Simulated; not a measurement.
**Ba2FeMoO6: which magnetic order is lowest**

A self-consistent run ends on one state, which hangs on the start. Several orders of Ba2FeMoO6 are therefore started and their energies compared.

Method: PBE with U = 4.5 eV on Fe d and U = 2 eV on Mo d; plane-wave spin-polarised DFT, collinear, default PAW files, self-consistent single point.

## Step 1: Set-up

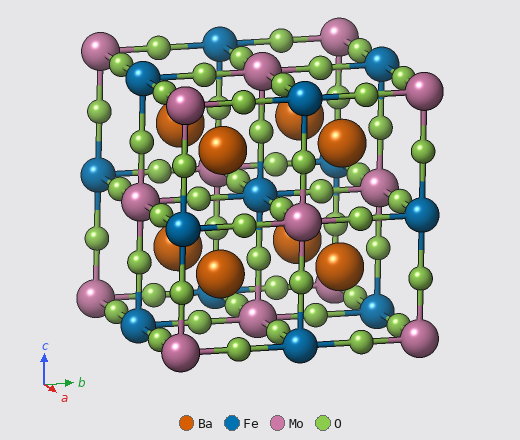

Start, viewed slightly off an axis; barium orange, iron blue, molybdenum pink, oxygen green. This picture shows the conventional cell, with its axes. Some periodic images of atoms are drawn too.

## Step 2: Start 1: ferro ++

The first start has every moment pointing the same way.

input.yaml

```yaml
crystal:
  lattice:
    - [0.0, 4.0345, 4.0345]
    - [4.0345, 0.0, 4.0345]
    - [4.0345, 4.0345, 0.0]
  atoms:
    - { symbol: Ba, position: [0.25, 0.25, 0.25] }
    - { symbol: Ba, position: [0.75, 0.75, 0.75] }
    - { symbol: Fe, position: [0.5, 0.5, 0.5], spin: 4.0 }
    - { symbol: Mo, position: [0.0, 0.0, 0.0], spin: 2.0 }
    - { symbol: O, position: [0.7568, 0.2432, 0.2432] }
    - { symbol: O, position: [0.2432, 0.7568, 0.2432] }
    - { symbol: O, position: [0.2432, 0.7568, 0.7568] }
    - { symbol: O, position: [0.7568, 0.2432, 0.7568] }
    - { symbol: O, position: [0.2432, 0.2432, 0.7568] }
    - { symbol: O, position: [0.7568, 0.7568, 0.2432] }
magnetization:
  spin_polarized: true
kpoints:
  mp_grid: { grid: [8, 8, 8] }
hamiltonian:
  xc: pbe
  hubbard:
    sites:
      - { species: Fe, l: d, u_eff: 4.5 }
      - { species: Mo, l: d, u_eff: 2.0 }
scf:
  occupations: { method: fermi_dirac, width: 0.05 }
checkpoint:
  write: ground.run
  compress: false
  write_wavefunctions: false
  write_every: 100000
```

The run is started by

```bash
$ dft run input.yaml --threads 8 --pin off --max-ram 15360MiB --backend cpu --events-out ev --progress --plain --runs-dir out
```

Numbers of over 12 decimals in the logs are rounded to 6 here.

What it wrote:

```text
Ba: projections on atomic orbitals take those of the free atom [Kr 4d10] 5s2 5p6 6s2, of charge +0.00 (hamiltonian.pseudopotentials.projection_atoms); the dataset's partial waves leave at most 9.7e-6 of an orbital's norm unspanned inside its sphere
Fe: projections on atomic orbitals take those of the free atom [Ne] 3s2 3p6 3d6 4s2, of charge +0.00 (hamiltonian.pseudopotentials.projection_atoms); the dataset's partial waves leave at most 1.1e-6 of an orbital's norm unspanned inside its sphere
Mo: projections on atomic orbitals take those of the free atom [Ar 3d10] 4s2 4p6 4d5 5s1, of charge +0.00 (hamiltonian.pseudopotentials.projection_atoms); the dataset's partial waves leave at most 6.0e-6 of an orbital's norm unspanned inside its sphere
O: projections on atomic orbitals take those of the free atom [He] 2s2 2p4, of charge +0.00 (hamiltonian.pseudopotentials.projection_atoms); the dataset's partial waves leave at most 1.9e-8 of an orbital's norm unspanned inside its sphere
Engine: dft, aarch64-unknown-linux-gnu
Pseudopotentials: kind: paw
Pseudopotential: Ba, paw, valence charge 10, recommended cutoff 420 eV (normal), Ba.paw
Pseudopotential: Fe, paw, valence charge 16, recommended cutoff 420 eV (normal), Fe.paw
Pseudopotential: Mo, paw, valence charge 14, recommended cutoff 420 eV (normal), Mo.paw
Pseudopotential: O, paw, valence charge 6, recommended cutoff 420 eV (normal), O.paw
Functional definition: PBE
  parameter kappa = 0.804
  parameter beta = 0.066725
  exchange = pbe_x(kappa = kappa, mu = beta*pi^2/3)
  correlation = pbe_c(beta = beta)
Crystal: 10 atoms, lattice volume = 131.341 Å³
Basis set: ecut = 420 eV, 2637 PW (Γ)
Bands: 56, of which v1, the nominal top of the filled ones, is band 43 counted from 1 (42 counted from 0)
Symmetry: 48 space group operations
Space group: Fm-3m (ITA 225), of the structure as read, at distance tolerance 5.1e-5 Å
Magnetic group: BNS 225.116 (UNI 1618), of the structure as read, at distance tolerance 5.1e-5 Å
k-points: 29 of 512
Non-local potential: Ba, projectors of the file, l = 0: 3, l = 1: 2, l = 2: 2, l = 3: 2
Non-local potential: Fe, projectors of the file, l = 0: 3, l = 1: 2, l = 2: 3, l = 3: 1
Non-local potential: Mo, projectors of the file, l = 0: 3, l = 1: 2, l = 2: 2, l = 3: 1
Non-local potential: O, projectors of the file, l = 0: 2, l = 1: 2, l = 2: 1
PAW form: soft (Blöchl's): semilocal exchange-correlation on the pseudo side does not see the compensation charge
PAW one-centre angular grid: Ba, 194 points (default); XC on 64 Gauss nodes
PAW one-centre angular grid: Fe, 590 points (default); XC on 64 Gauss nodes
PAW one-centre angular grid: Mo, 590 points (default); XC on 64 Gauss nodes
PAW one-centre angular grid: O, 110 points (default); XC on 64 Gauss nodes
Initial density: superposition of atomic densities (chi_scale 0.1, normalization cell, long waves kept (reshape's long-wave potential 0.00 eV rms))
Starting moments: Σ|m| = 6 μB on 2 of 10 sites
Initial wavefunctions: pseudopotential atomic-orbital guess
Functional: x = pbe(κ = 0.804, μ = 0.219515), c = pbe(β = 0.066725)
SCF iter   1: F=—  HF=-24750.885327 eV  |F-HF|=—  |Δ(HF+E_count)|=         —  Δρ=8.41e-2 (↑8.41e-2 ↓6.00e-2)  dr2=4.20e1  dr2_m=1.67e0  M=4.000 μB ∫|m|=4.003 μB  β_m=0.30  ethr=3.10e-3  ⟨swp⟩=10.8  Hψ=16192  notcnv=0  defer=11
preconditioner: auto → Kerker (q_TF=auto, 2.542 Å⁻¹)  [metal: Δε(μ)=0.002 eV  Ē_g=12.398 eV  σ=0.050 eV  W_gap=0.01  n_scr=26 (ndim 8)  ℏωp=26.3 eV  f_vac=0.000  D(μ)=6.18/eV (n_scr^D=58)]
spin=Collinear: Kerker preconditioning applied to the charge; magnetization (m = ρ↑ − ρ↓) channel mixes plain (no charge-response kernel on spin).
SCF iter   2: F=—  HF=-24746.074421 eV  |F-HF|=—  |Δ(HF+E_count)|=    4.81e0  Δρ=5.60e-2 (↑5.60e-2 ↓2.49e-2)  dr2=1.60e1  dr2_m=7.99e-1  M=4.000 μB ∫|m|=4.096 μB  β_m=0.30  ethr=3.10e-3  ⟨swp⟩=3.7  Hψ=7234  notcnv=0  defer=307
SCF iter   3: F=—  HF=-24744.149124 eV  |F-HF|=—  |Δ(HF+E_count)|=    1.93e0  Δρ=5.83e-2 (↑1.37e-2 ↓5.83e-2)  dr2=5.72e0  dr2_m=1.04e0  M=5.503 μB ∫|m|=5.512 μB  β_m=0.30  ethr=3.10e-3  ⟨swp⟩=5.7  Hψ=8431  notcnv=0  defer=262
SCF iter   4: F=—  HF=-24744.779553 eV  |F-HF|=—  |Δ(HF+E_count)|=   6.30e-1  Δρ=3.88e-2 (↑3.88e-2 ↓3.18e-2)  dr2=9.28e0  dr2_m=3.43e-1  M=4.000 μB ∫|m|=4.072 μB  β_m=0.30  ethr=3.10e-3  ⟨swp⟩=4.7  Hψ=7434  notcnv=0  defer=256
SCF iter   5: F=—  HF=-24744.963918 eV  |F-HF|=—  |Δ(HF+E_count)|=   1.84e-1  Δρ=5.50e-2 (↑2.49e-2 ↓5.50e-2)  dr2=1.23e1  dr2_m=7.31e-1  M=5.388 μB ∫|m|=5.399 μB  β_m=0.30  ethr=3.10e-3  ⟨swp⟩=6.1  Hψ=10129  notcnv=0  defer=271
SCF iter   6: F=—  HF=-24743.969883 eV  |F-HF|=—  |Δ(HF+E_count)|=   9.94e-1  Δρ=3.88e-2 (↑8.91e-3 ↓3.88e-2)  dr2=3.56e0  dr2_m=3.62e-1  M=5.278 μB ∫|m|=5.293 μB  β_m=0.30  ethr=3.10e-3  ⟨swp⟩=4.4  Hψ=6741  notcnv=0  defer=268
SCF iter   7: F=—  HF=-24743.633577 eV  |F-HF|=—  |Δ(HF+E_count)|=   3.36e-1  Δρ=1.91e-2 (↑9.34e-3 ↓1.91e-2)  dr2=8.17e-1  dr2_m=1.32e-1  M=4.884 μB ∫|m|=4.930 μB  β_m=0.30  ethr=3.10e-3  ⟨swp⟩=3.5  Hψ=5362  notcnv=0  defer=267
SCF iter   8: F=—  HF=-24743.547483 eV  |F-HF|=—  |Δ(HF+E_count)|=   8.61e-2  Δρ=1.00e-2 (↑7.36e-3 ↓1.00e-2)  dr2=7.63e-2  dr2_m=8.07e-2  M=4.436 μB ∫|m|=4.528 μB  β_m=0.30  ethr=9.50e-4  ⟨swp⟩=4.5  Hψ=7127  notcnv=0  defer=229
SCF iter   9: F=—  HF=-24743.595009 eV  |F-HF|=—  |Δ(HF+E_count)|=   4.75e-2  Δρ=9.08e-3 (↑9.08e-3 ↓8.06e-3)  dr2=6.33e-3  dr2_m=8.70e-2  M=4.241 μB ∫|m|=4.490 μB  β_m=0.30  ethr=8.87e-5  ⟨swp⟩=4.3  Hψ=7092  notcnv=0  defer=188
SCF iter  10: F=—  HF=-24743.649071 eV  |F-HF|=—  |Δ(HF+E_count)|=   5.41e-2  Δρ=9.46e-3 (↑7.22e-3 ↓9.46e-3)  dr2=4.24e-2  dr2_m=7.90e-2  M=4.138 μB ∫|m|=4.613 μB  β_m=0.30  ethr=7.36e-6  ⟨swp⟩=3.2  Hψ=6588  notcnv=0  defer=184
[...]
spin-set hold released at iteration 13 (site moments contracting): the magnetisation degrees of freedom join the quasi-Newton model from the next iteration; the mixer history was flushed
[...]
SCF 1 converged in 25 iterations: F = -24743.802387 eV  dr2 = 3.39e-9
  greatest PAW one-centre occupation: 1.003 electrons in one spin orbital (limit 2), on the Fe atom at site 2 (counted from 0), in its partial waves of l = 1
Symmetry: 12 space group operations
k-points: 65 of 512
Initial density: read from a saved state, or passed on in memory by an earlier SCF of this step, an earlier step, the calling program or the single point that the run made first
Starting moments: Σ|m| = 6 μB on 2 of 10 sites; this step starts from the density that it was given
[...]
preconditioner: auto → Resta (q_TF=auto, 2.542 Å⁻¹)  ε∞=5.1  [insulator: Δε(μ)=1.409 eV  Ē_g=13.325 eV  σ=0.050 eV  W_gap=1.00  n_scr=26 (ndim 8)  ℏωp=27.1 eV  f_vac=0.000  D(μ)=0.00/eV (n_scr^D=0)  ε∞_Penn≈5.1]
spin=Collinear: Resta preconditioning applied to the charge; magnetization (m = ρ↑ − ρ↓) channel mixes plain (no charge-response kernel on spin).
[...]
SCF 2 converged in 8 iterations: F = -24744.126063 eV  dr2 = 2.91e-9
  greatest PAW one-centre occupation: 1.005 electrons in one spin orbital (limit 2), on the Fe atom at site 2 (counted from 0), in its partial waves of l = 1
Symmetry: 8 space group operations
k-points: 95 of 512
[...]
preconditioner: auto → Resta (q_TF=auto, 2.542 Å⁻¹)  ε∞=5.1  [insulator: Δε(μ)=1.142 eV  Ē_g=13.325 eV  σ=0.050 eV  W_gap=1.00  n_scr=26 (ndim 8)  ℏωp=27.1 eV  f_vac=0.000  D(μ)=0.00/eV (n_scr^D=0)  ε∞_Penn≈5.1]
spin=Collinear: Resta preconditioning applied to the charge; magnetization (m = ρ↑ − ρ↓) channel mixes plain (no charge-response kernel on spin).
[...]
preconditioner: auto → Kerker (q_TF=auto, 2.542 Å⁻¹)  [metal: Δε(μ)=0.008 eV  Ē_g=13.367 eV  σ=0.050 eV  W_gap=0.04  n_scr=26 (ndim 8)  ℏωp=27.1 eV  f_vac=0.000  D(μ)=1.86/eV (n_scr^D=14)]
spin=Collinear: Kerker preconditioning applied to the charge; magnetization (m = ρ↑ − ρ↓) channel mixes plain (no charge-response kernel on spin).
[...]
SCF 3 converged in 8 iterations: F = -24744.131850 eV  dr2 = 2.08e-8
[...]
eigensolver tolerance schedule: the retry pair's looser diagonalisation over-reported the residual by 9897.91 of it (diagonalisation noise at 1.97 of the residual, at the tolerance the schedule requests for it); recorded, not acted on — ethr = c·dr2/N_el stays at c = 1.0e-1
preconditioner: auto → Resta (q_TF=auto, 2.542 Å⁻¹)  ε∞=5.1  [insulator: Δε(μ)=0.416 eV  Ē_g=13.307 eV  σ=0.050 eV  W_gap=0.96  n_scr=26 (ndim 8)  ℏωp=27.1 eV  f_vac=0.000  D(μ)=0.01/eV (n_scr^D=0)  ε∞_Penn≈5.1]
spin=Collinear: Resta preconditioning applied to the charge; magnetization (m = ρ↑ − ρ↓) channel mixes plain (no charge-response kernel on spin).
[...]
SCF 4 converged in 3 iterations: F = -24744.131850 eV  dr2 = 2.80e-10
Symmetry: 4 space group operations
k-points: 150 of 512
Initial wavefunctions: those read from a saved state, or passed on in memory by an earlier step or the calling program
[...]
preconditioner: auto → Resta (q_TF=auto, 2.542 Å⁻¹)  ε∞=5.2  [insulator: Δε(μ)=0.416 eV  Ē_g=13.307 eV  σ=0.050 eV  W_gap=0.96  n_scr=26 (ndim 8)  ℏωp=27.1 eV  f_vac=0.000  D(μ)=0.01/eV (n_scr^D=0)  ε∞_Penn≈5.2]
spin=Collinear: Resta preconditioning applied to the charge; magnetization (m = ρ↑ − ρ↓) channel mixes plain (no charge-response kernel on spin).
[...]
an SCF along what the orbitals of the run's state read of its open shells (or to have them read: on a GPU, or by another smearing), with 44 of the crystal's symmetry operations given up (150 k-points in place of 29), reached no lower state that the run goes on to. This is no proof of a minimum
Starting moments: Σ|m| = 9 μB on 2 of 10 sites
[...]
preconditioner: auto → Kerker (q_TF=auto, 2.542 Å⁻¹)  [metal: Δε(μ)=0.027 eV  Ē_g=12.368 eV  σ=0.050 eV  W_gap=0.13  n_scr=26 (ndim 8)  ℏωp=26.3 eV  f_vac=0.000  D(μ)=6.74/eV (n_scr^D=58)]
spin=Collinear: Kerker preconditioning applied to the charge; magnetization (m = ρ↑ − ρ↓) channel mixes plain (no charge-response kernel on spin).
[...]
SCF iter  10: F=—  HF=-24743.802221 eV  |F-HF|=—  |Δ(HF+E_count)|=   1.14e-3  Δρ=4.29e-4 (↑4.29e-4 ↓3.38e-4)  dr2=1.99e-4  dr2_m=1.59e-4  M=4.000 μB ∫|m|=5.213 μB  β_m=0.98  ethr=2.64e-5  ⟨swp⟩=2.4  Hψ=13378  notcnv=0  defer=630
SCF iter  11: F=—  HF=-24743.802355 eV  |F-HF|=—  |Δ(HF+E_count)|=   1.33e-4  Δρ=2.58e-4 (↑2.58e-4 ↓2.17e-4)  dr2=1.30e-4  dr2_m=5.37e-5  M=4.000 μB ∫|m|=5.186 μB  β_m=0.92  ethr=2.31e-7  ⟨swp⟩=2.2  Hψ=18763  notcnv=0  defer=630
SCF iter  12: F=—  HF=-24743.802401 eV  |F-HF|=—  |Δ(HF+E_count)|=   4.67e-5  Δρ=1.05e-4 (↑9.37e-5 ↓1.05e-4)  dr2=2.16e-5  dr2_m=8.20e-6  M=4.000 μB ∫|m|=5.194 μB  β_m=0.96  ethr=1.51e-7  ⟨swp⟩=1.5  Hψ=11510  notcnv=0  defer=630
SCF iter  13: F=—  HF=-24743.802427 eV  |F-HF|=—  |Δ(HF+E_count)|=   2.51e-5  Δρ=1.03e-4 (↑3.54e-5 ↓1.03e-4)  dr2=1.53e-5  dr2_m=2.29e-6  M=4.000 μB ∫|m|=5.199 μB  β_m=0.98  ethr=2.51e-8  ⟨swp⟩=2.0  Hψ=18383  notcnv=0  defer=630
SCF iter  14: F=—  HF=-24743.802459 eV  |F-HF|=—  |Δ(HF+E_count)|=   3.27e-5  Δρ=1.08e-4 (↑2.18e-5 ↓1.08e-4)  dr2=7.78e-6  dr2_m=3.60e-6  M=4.000 μB ∫|m|=5.197 μB  β_m=0.99  ethr=1.78e-8  ⟨swp⟩=2.0  Hψ=17542  notcnv=0  defer=630
SCF iter  15: F=—  HF=-24743.802440 eV  |F-HF|=—  |Δ(HF+E_count)|=   1.90e-5  Δρ=9.46e-5 (↑2.18e-5 ↓9.46e-5)  dr2=6.63e-6  dr2_m=2.58e-6  M=4.000 μB ∫|m|=5.198 μB  β_m=0.99  ethr=9.04e-9  ⟨swp⟩=2.0  Hψ=14718  notcnv=0  defer=630
SCF iter  16: F=—  HF=-24743.802404 eV  |F-HF|=—  |Δ(HF+E_count)|=   3.65e-5  Δρ=5.63e-5 (↑7.20e-6 ↓5.63e-5)  dr2=2.65e-6  dr2_m=9.31e-7  M=4.000 μB ∫|m|=5.198 μB  β_m=1.00  ethr=7.71e-9  ⟨swp⟩=2.1  Hψ=18222  notcnv=0  defer=630
SCF iter  17: F=—  HF=-24743.802389 eV  |F-HF|=—  |Δ(HF+E_count)|=   1.48e-5  Δρ=2.60e-5 (↑4.49e-6 ↓2.60e-5)  dr2=1.01e-6  dr2_m=2.17e-7  M=4.000 μB ∫|m|=5.199 μB  β_m=1.00  ethr=3.08e-9  ⟨swp⟩=3.0  Hψ=19240  notcnv=0  defer=630
SCF iter  18: F=—  HF=-24743.802388 eV  |F-HF|=—  |Δ(HF+E_count)|=   1.44e-6  Δρ=1.52e-5 (↑1.20e-6 ↓1.52e-5)  dr2=4.25e-7  dr2_m=6.62e-8  M=4.000 μB ∫|m|=5.199 μB  β_m=1.00  ethr=1.17e-9  ⟨swp⟩=2.2  Hψ=17833  notcnv=0  defer=630
SCF iter  19: F=-24743.802387 eV  HF=-24743.802387 eV  |F-HF|=6.91e-9  |Δ(HF+E_count)|=   7.26e-8  Δρ=2.75e-6 (↑2.75e-6 ↓2.75e-6)  dr2=1.61e-8  dr2_m=5.21e-9  M=4.000 μB ∫|m|=5.199 μB  ethr=1.16e-10  ⟨swp⟩=2.6  Hψ=28467  notcnv=0
SCF 5 converged in 19 iterations: F = -24743.802387 eV  dr2 = 1.61e-8
SCF converged after 3 iterations
Magnetization: 4.0000 μB (45.0000 up, 41.0000 down)
Absolute magnetization: 4.0928 μB (∫|ρ↑−ρ↓|, with the PAW one-centre terms)
Spin contamination: 0.0399 ħ² per cell (⟨S²⟩ above its minimum at these occupations)
Per-site moments (μB) at R_I (Å): [(-0.00120462, 1.177007), (-0.00120462, 1.177007), (3.442012, 0.854749), (0.011743, 0.809482), (0.036458, 0.809482), (0.032095, 0.809482), (0.036458, 0.809482), (0.032095, 0.809482), (0.036458, 0.809482), (0.036458, 0.809482)]
Free energy (F): -24744.131850 eV
Harris-Foulkes:  -24744.131850 eV  (|F-HF|=4.73e-11)
Internal energy: -24744.131713 eV  (E = F + TS)
E sigma→0 (E₀):  -24744.131781 eV
Entropy (-TS):   -0.000137 eV (-0.014 meV/atom)
Fermi energy:    12.236092 eV
--- Per-component energies (eV) ---
  E_band       = -416.722136
  E_kinetic    = 2170.635404
  E_local      = -6611.467980  (includes V_loc(G=0)·N_el)
  E_nonlocal   = 771.660112
  E_hartree    = 2606.585719
  E_xc         = -1081.509940
  E_vxc        = -1218.631455  (∫ρ·V_xc dr)
  E_hubbard    = 3.359212  (on-site DFT+U / exact-exchange correction)
  E_vhub       = -11.351746  (the Hubbard potential's part of the band-sum identity)
  E_paw        = -15969.522632  (= ΣΔE_a)
  E_vpaw       = -730.753062  (= ΣTr[D̂ρ^β])
  E_aug_tail   = 0.015162  (compensation charges beyond the density's cutoff)
  E_ewald      = -6633.886770
  E_smearing   = -0.000137  (= −TS)
  E_closure    = 0.000000  (closes the sum)
  Σ components = -24744.131850   (vs F -24744.131850, Δ=0.00e0)
--- Band table (eV; the first three rows and the last of 190) ---
  k-point 0 ↑: bands = [... 39 lower, 10.2040, 10.2129, 10.2319, 10.4464, 10.4879, 10.4976, 13.1690, 13.1999, ... 9 higher]
  k-point 1 ↑: bands = [... 39 lower, 10.0538, 10.3295, 10.3779, 10.4291, 10.4619, 10.5292, 13.1694, 13.2084, ... 9 higher]
  k-point 2 ↑: bands = [... 39 lower, 9.8636, 10.1266, 10.1667, 10.3079, 10.8763, 11.0074, 13.1519, 13.2123, ... 9 higher]
  k-point 94 ↓: bands = [... 39 lower, 10.4613, 12.0006, 12.4164, 13.5609, 13.6040, 15.2900, 15.5409, 15.7227, ... 9 higher]
Occupation matrices written to <dir>
```

The job ended after 3.6 min (8 threads of Arm Neoverse V2, shared host; peak memory 5.4 GiB; 28 min of CPU time).

Reading the cycles: dr2 is the Hartree energy of the density residual (eV), the measure of convergence; HF is the Harris–Foulkes estimate of the energy, which meets the free energy F at convergence.

Site moment by atom:

```tsv
atom	site moment (μB)
Ba1	0.00
Ba2	0.00
Fe3	3.44
Mo4	0.01
O5	0.04
O6	0.03
O7	0.04
O8	0.03
O9	0.04
O10	0.04
```

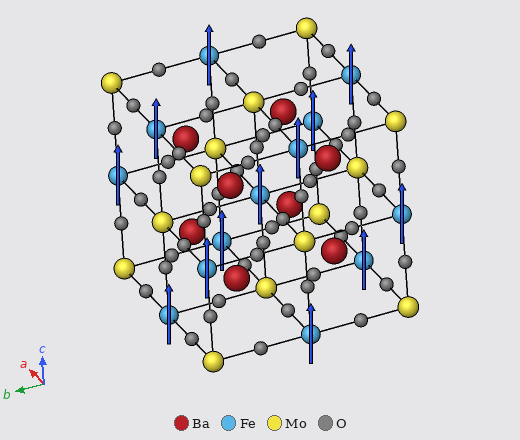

Site moment as arrows, the longest 3.44 μB. Up and down stand for the sign. Arrows give size and sign along the axis of quantisation, drawn up and down the page. Some periodic images of atoms are drawn too.

The run ends ferromagnetic, with moments up to 3.44 μB; some typed moments fell under 0.15 μB.

[end of part 1 of 3]

[Logs and program files are shortened in this print: banners, set-up blocks, solver, clock and traceback lines can be left out without a mark of their own.]

[Logs are printed without paths, hosts, clocks, repeated set-up lines and the standing remarks that a program may print on its own settings, such as how far it seeks lower states.]

[Hosts, paths, dates, database ids (printed as entryN), source tags and the programs' standing remarks are cut or masked in the printed files.]

[Where a cell is said to come from a database of computed structures, the database is the Materials Project.]
